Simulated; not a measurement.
# Single-point calculation of Ta

System: Ta (C2/m, 1 atom in the cell).
Method: DFT PBE, scalar-relativistic, plane waves, PAW, no spin polarisation.

The structure derives from an entry of the Crystallography Open Database. It belongs to a series of runs on one base structure; here: band edges of the strained film's bulk. Figures and captions count atoms from 1; the log counts them from 0 in places.

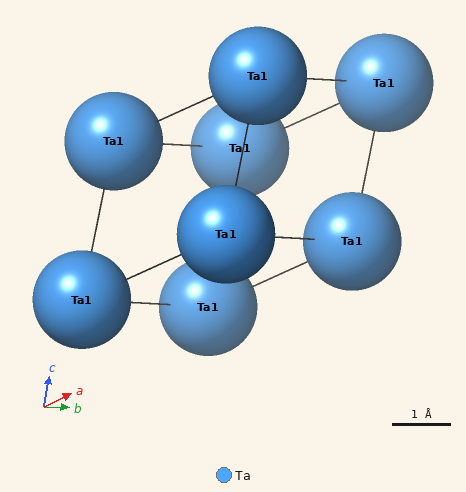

Fig. 1: The structure as given in the input (spheres-only view of the reduced cell, seen at an oblique angle; atoms are numbered from 1 in the order of the input). An atom can appear more than once, as a periodic image.

Key numbers:

```json
{"quantity": "outcome", "value": "converged"}
{"quantity": "space group (tolerance 0.01 Å)", "value": "C2/m (12)"}
{"quantity": "electrons treated", "value": "13"}
{"quantity": "free energy", "value": "−9932.1001 eV"}
{"quantity": "Fermi energy", "value": "19.162 eV"}
{"quantity": "gap on the k-point mesh", "value": "none (metallic)"}
{"quantity": "pressure", "value": "9.46 GPa"}
{"quantity": "largest force (length of the vector)", "value": "under 0.001 eV/Å"}
{"quantity": "hardware", "value": "1 thread of Intel Xeon @ 2.50GHz (Skylake/Cascade Lake), 192 GiB of memory available, shared host"}
{"quantity": "wall time", "value": "9.7 s"}
{"quantity": "peak memory", "value": "0.43 GiB"}
```

Spin–orbit coupling is left out, which matters for Ta.

Input file:
```yaml
crystal:
  lattice:
    - [2.8300542132, -0.0156445589, 0.3922530168]
    - [-1.428575692, 2.474365681, 0.0]
    - [1.763454463, 1.0181309089, 2.8778727667]
  atoms:
    - { symbol: Ta, position: [0.0, 0.0, 0.0] }
basis:
  ecutwfc: 420
kpoints:
  mp_grid: { grid: [12, 12, 13] }
hamiltonian:
  xc: pbe
scf:
  occupations: { method: gaussian, width: 0.1 }
output:
  forces: true
  stress: true
  eigenvalues: true
  write_density: true
  write_potential: true
  elf: true
  volumetric_format: npy
```

Launch command:
```bash
dft run input.yaml --threads 1 --pin off --max-ram 2560MiB --backend cpu --events-out ev --progress --plain --runs-dir out
```

The program's output:
```
Engine: dft, x86_64-unknown-linux-gnu
Pseudopotentials: kind: paw
Pseudopotential: Ta, paw, valence charge 13, recommended cutoff 420 eV (normal), Ta.paw
Functional definition: PBE
  parameter kappa = 0.804
  parameter beta = 0.06672455060314922
  exchange = pbe_x(kappa = kappa, mu = beta*pi^2/3)
  correlation = pbe_c(beta = beta)
Crystal: 1 atoms, lattice volume = 17.806 Å³
Basis set: ecut = 420 eV, 357 PW (Γ), exchange–correlation on 40×40×48 points (8 copies of the dense FFT grid, shifted against one another)
Bands: 11, of which v1, the nominal top of the filled ones, is band 7 counted from 1 (6 counted from 0)
Symmetry: 4 space group operations
Space group: C2/m (ITA 12), of the structure as read, at distance tolerance 2.6e-5 Å
k-points: 511 of 1872
Non-local potential: Ta, projectors of the file, l = 0: 3, l = 1: 2, l = 2: 2, l = 3: 1
PAW form: soft (Blöchl's): semilocal exchange-correlation on the pseudo side does not see the compensation charge
PAW one-centre angular grid: Ta, 590 points (default); XC on 64 Gauss nodes
Initial density: superposition of atomic densities (neutral atoms: chi_scale 0, normalization atom), corrected by the library's trained network
Initial wavefunctions: pseudopotential atomic-orbital guess
Functional: x = pbe(κ = 0.804, μ = 0.2195149727645171), c = pbe(β = 0.06672455060314922)
SCF iter   1: F=—  HF=-9932.100420 eV  |F-HF|=—  |Δ(HF+E_count)|=         —  Δρ=4.57e-3  dr2=1.54e-3  ethr=1.77e-3  ⟨swp⟩=5.1  Hψ=31645  notcnv=0
preconditioner: auto → none  [metal: Δε(μ)=0.010 eV  Ē_g=8.368 eV  σ=0.100 eV  W_gap=0.06  n_scr=4 (ndim 8)  ℏωp=19.7 eV  f_vac=0.000  D(μ)=0.84/eV (n_scr^D=12)  sad-step TF]
SCF iter   2: F=—  HF=-9932.100115 eV  |F-HF|=—  |Δ(HF+E_count)|=   3.05e-4  Δρ=2.64e-3  dr2=5.49e-4  ethr=1.18e-5  ⟨swp⟩=1.9  Hψ=10673  notcnv=0
SCF iter   3: F=—  HF=-9932.100125 eV  |F-HF|=—  |Δ(HF+E_count)|=   9.52e-6  Δρ=3.03e-4  dr2=7.84e-6  ethr=4.22e-6  ⟨swp⟩=1.2  Hψ=5668  notcnv=0
SCF iter   4: F=—  HF=-9932.100120 eV  |F-HF|=—  |Δ(HF+E_count)|=   4.48e-6  Δρ=1.13e-4  dr2=9.13e-7  ethr=6.03e-8  ⟨swp⟩=2.5  Hψ=8112  notcnv=0
SCF iter   5: F=—  HF=-9932.100120 eV  |F-HF|=—  |Δ(HF+E_count)|=   1.87e-9  Δρ=2.44e-5  dr2=1.21e-7  ethr=7.02e-9  ⟨swp⟩=2.3  Hψ=7091  notcnv=0
SCF iter   6: F=-9932.100120 eV  HF=-9932.100120 eV  |F-HF|=1.20e-9  |Δ(HF+E_count)|=   5.68e-8  Δρ=5.18e-6  dr2=2.38e-9  ethr=7.69e-10  ⟨swp⟩=9.8  Hψ=30807  notcnv=0
SCF 1 converged in 6 iterations: F = -9932.100120 eV  dr2 = 2.38e-9
  greatest PAW one-centre occupation: 1.000 electrons in one spin orbital (limit 2), on the Ta atom at site 0 (counted from 0), in its partial waves of l = 0
```

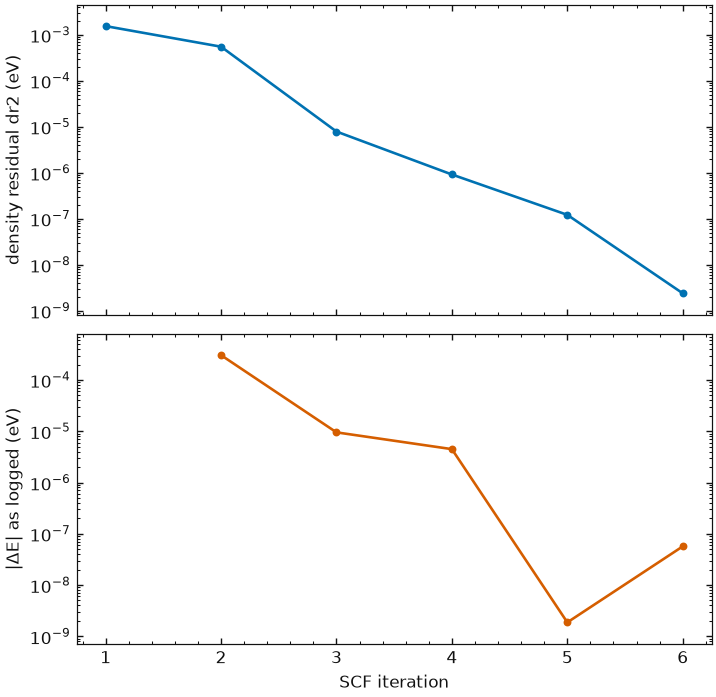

Fig. 2: Convergence of the self-consistent field: density residual dr2 and size of the energy change against the SCF iteration. The residual falls at every step.

```
SCF converged after 6 iterations
Free energy (F): -9932.100120 eV
Harris-Foulkes:  -9932.100120 eV  (|F-HF|=1.20e-9)
Internal energy: -9932.095905 eV  (E = F + TS)
E sigma→0 (E₀):  -9932.098012 eV
Entropy (-TS):   -0.004215 eV (-4.215 meV/atom)
Fermi energy:    19.161930 eV
--- Per-component energies (eV) ---
  E_band       = -100.093514
  E_kinetic    = 367.004752
  E_local      = -546.241584  (includes V_loc(G=0)·N_el)
  E_nonlocal   = 15.180031
  E_hartree    = 190.822671
  E_xc         = -218.800983
  E_vxc        = -204.503163  (∫ρ·V_xc dr)
  E_paw        = -8396.816330  (= ΣΔE_a)
  E_vpaw       = -113.179732  (= ΣTr[D̂ρ^β])
  E_aug_tail   = 0.000137  (compensation charges beyond the density's cutoff)
  E_ewald      = -1343.244598
  E_smearing   = -0.004215  (= −TS)
  E_closure    = -0.000000  (closes the sum)
  Σ components = -9932.100120   (vs F -9932.100120, Δ=0.00e0)
--- Forces (eV/Å), atoms counted from 1 ---
  atom   1  Ta     0.00000000    -0.00000000     0.00000000
  max |Σ_I F_I| component: 6.16e-33 eV/Å
--- Stress (GPa, compression-positive) ---
        8.863048      -9.108714       0.566761
       -9.108714      19.380885       0.327220
        0.566761       0.327220       0.124497
  P = ⅓ Tr σ = 9.4561 GPa (94.561 kbar)
--- Band table (eV; the first three rows and the last of 511) ---
  k-point 0: bands = ["-48.1613", "-14.1729", "-14.1108", "-13.9610", "10.9582", "18.0115", "20.5493", "20.9541", "21.2396", "24.4656", "32.5074"]
  k-point 1: bands = ["-48.1560", "-14.2426", "-14.1070", "-13.9740", "11.1805", "18.0478", "20.4091", "20.8631", "21.4475", "24.3279", "32.8672"]
  k-point 2: bands = ["-48.1413", "-14.4323", "-14.0965", "-14.0097", "11.7993", "18.1076", "20.1602", "20.6210", "22.0560", "23.9900", "33.4734"]
  k-point 510: bands = ["-48.0513", "-15.3567", "-14.2255", "-14.1022", "14.4132", "19.5093", "19.7848", "20.2174", "22.6690", "26.5841", "30.1666"]
```

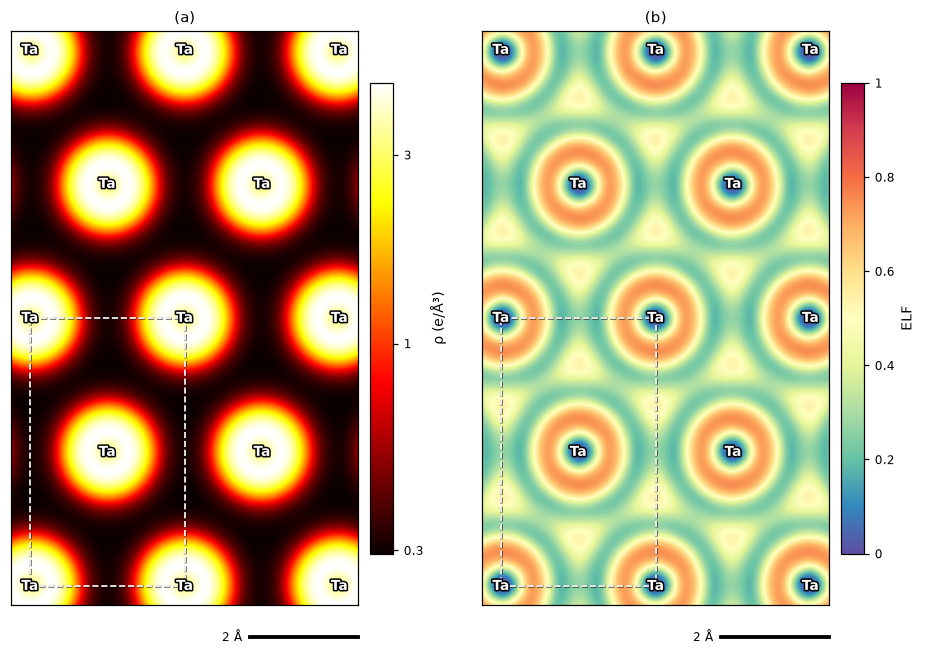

Fig. 3: (a) valence pseudo-density; (b) ELF on the (001) plane of the conventional cell. The section cuts through Ta sites. Ta–Ta (2.86 Å): ρ at the midpoint is about 0.32 e/Å³; the ELF is about 0.30 at the midpoint (no shared electron pair). Away from the nuclei the density in this plane falls to 0.29 e/Å³ at its lowest. The ELF has a maximum of about 0.55 in the space between the atoms. The strong features right at Ta lie inside the PAW spheres (semicore, d or f shells) and say nothing about bonding. The fields are those of the smooth PAW valence density.

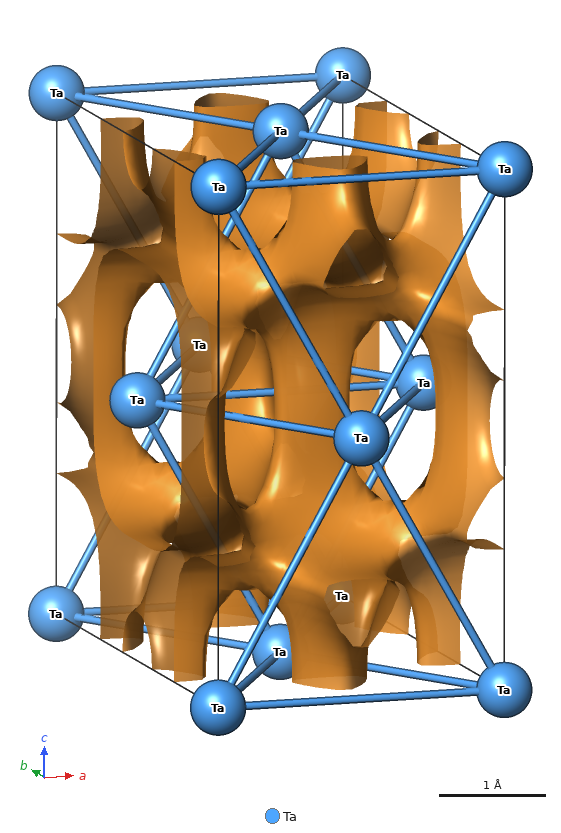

Fig. 4: Isosurface of the electron localisation function at 0.4 (orange), seen slightly off an axis. Only the valence region is drawn (cores and ρ < 0.01 e/Å³ removed). Sticks mark near contacts. The outline is the cell set on symmetry axes. Along the contacts the grid gives the following. Ta–Ta (2.86 Å): the ELF is about 0.30 at the midpoint; no localised pair between them.

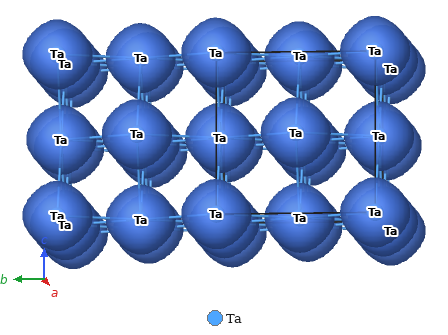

Fig. 5: Isosurface of the valence charge density (pseudo) at 0.5 e/Å³ (blue), seen at an oblique angle. Sticks mark near contacts. The outline is the cell set on symmetry axes. At this value the density breaks into separate islands; it holds about 70 % of the electrons treated as valence (semicore included). It is pinched off along the Ta–Ta (2.86 Å) contacts. On the grid the lowest density along these lines, outside the cores, is 0.32 e/Å³ (Ta–Ta, 2.86 Å).
